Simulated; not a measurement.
**CuO: density, localisation and related maps**

```
CELL_PARAMETERS angstrom
3.83394 0.00000 5.05807
0.00000 6.84600 0.00000
-5.53406 0.00000 5.05807
ATOMIC_POSITIONS crystal
Cu 0.12500 0.12500 0.87500
Cu 0.12500 0.62500 0.87500
Cu 0.62500 0.12500 0.37500
Cu 0.62500 0.62500 0.37500
Cu 0.37500 0.37500 0.62500
Cu 0.37500 0.87500 0.62500
Cu 0.87500 0.37500 0.12500
Cu 0.87500 0.87500 0.12500
Cu 0.37500 0.37500 0.12500
Cu 0.37500 0.87500 0.12500
Cu 0.87500 0.37500 0.62500
Cu 0.87500 0.87500 0.62500
Cu 0.12500 0.12500 0.37500
Cu 0.12500 0.62500 0.37500
Cu 0.62500 0.12500 0.87500
Cu 0.62500 0.62500 0.87500
O 0.12500 0.20920 0.12500
O 0.12500 0.70920 0.12500
O 0.62500 0.20920 0.62500
O 0.62500 0.70920 0.62500
O 0.37500 0.45920 0.87500
O 0.37500 0.95920 0.87500
O 0.87500 0.45920 0.37500
O 0.87500 0.95920 0.37500
O 0.37500 0.29080 0.37500
O 0.37500 0.79080 0.37500
O 0.87500 0.29080 0.87500
O 0.87500 0.79080 0.87500
O 0.12500 0.04080 0.62500
O 0.12500 0.54080 0.62500
O 0.62500 0.04080 0.12500
O 0.62500 0.54080 0.12500
```

Space group C2/c; spin-polarised.

The calculation used an electronic-structure code, DFT HSE06, scalar-relativistic, plane waves, PAW.

Core electrons are frozen (PAW), and the valence fields are smoothed inside the atomic spheres.

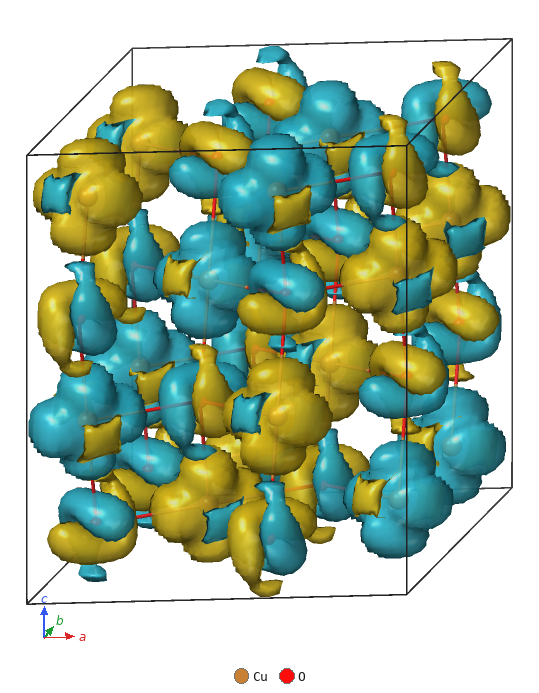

Figure 1. Isosurfaces of the magnetisation density (up minus down) at +0.02 (yellow) and −0.02 e/Å³ (cyan), seen slightly off an axis. Sticks mark near contacts.

Q: Describe the spin distribution.

A: The spin density sits on Cu: +0.7 μB (×8) and −0.7 μB (×8) in one cell of 32 atoms: antiferromagnetic in this solution, which needn't be the ground state, with every nearest magnetic neighbour opposed. The cell of the calculation (32 atoms) carries 0.0 μB of net spin moment.

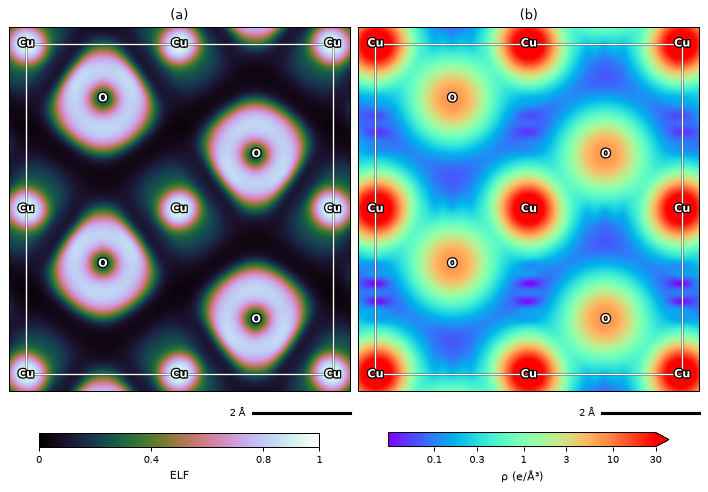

Figure 2. (a) ELF; (b) valence charge density (pseudo) on the (001) plane of the calculation cell.

Q: Read the bonding off the picture.

A: The section cuts through Cu and O sites.
Cu–O (1.95 Å): ρ is about 0.64 e/Å³ halfway; the ELF peaks at about 0.85 in the valence shell of O, 0.6 Å from its nucleus, and is about 0.20 at the midpoint: no localised pair shows between them.
Between the atoms the lowest density in this plane is 0.03 e/Å³.
The features right at Cu lie inside the PAW spheres, where the map follows smoothed inner orbitals and isn't to be read closely.

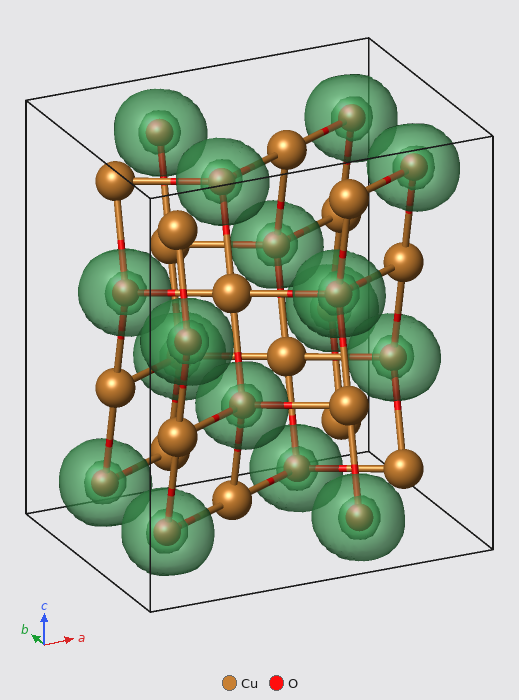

Figure 3. Isosurface of the ELF at 0.7 (green), seen slightly off an axis. Only the valence region is drawn (cores and ρ < 0.01 e/Å³ removed). Sticks mark near contacts.

Q: Describe the localisation domains.

A: The surface consists of 16 regions wrapped around O (the valence shell of each), counted in one cell of 32 atoms. Any copies at cell faces, edges or corners count once.

Q: Does the calculation make it a metal, or give it a gap?

A: It is gapped, with a Kohn–Sham gap of 2.7 eV on the k-point mesh, an upper bound to the gap of this method.

Run time: the HSE06 single point behind this (32 atoms in its input) took 10 min of wall time on 8 threads of AMD EPYC 7R43 (Zen 3), with a peak memory of 7.8 GiB. The command was `dft run input.yaml --threads 8 --pin off --max-ram 24576MiB --backend cpu --events-out ev --progress --plain --runs-dir out`. The host was shared with other jobs. The program was a development build.
